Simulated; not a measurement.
# Zr₀.₈₁₂W₀.₁₈₈C: bonds in an alloy

A rock-salt alloy, Zr₀.₈₁₂W₀.₁₈₈C, in a cell of 32 atoms. Calculated with the PBEsol functional (a plane-wave cutoff of 420 eV and 5 × 3 × 3 k-points). The mixed sites were filled with the most evenly mixed of several hundred random fillings, and cell and atoms were relaxed.

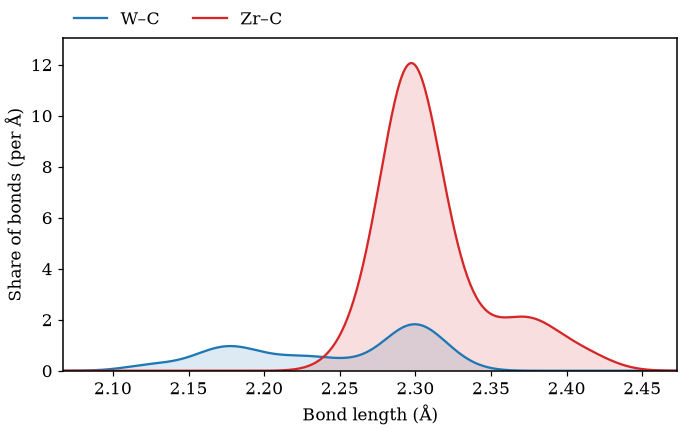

W–C bonds average 2.246 Å and Zr–C bonds 2.311 Å. That is a difference of 0.07 Å between atoms that share one kind of site, so the atoms round them have to move. The mean over all bonds is 2.299 Å. The curves are smoothed by 0.018 Å.

Measured cost: 5.3 min on 8 threads of Arm Neoverse V1, shared host (cell relaxation, PBEsol, Zr13W3C16, 32 atoms, k-mesh 5×3×3, cutoff 420 eV).
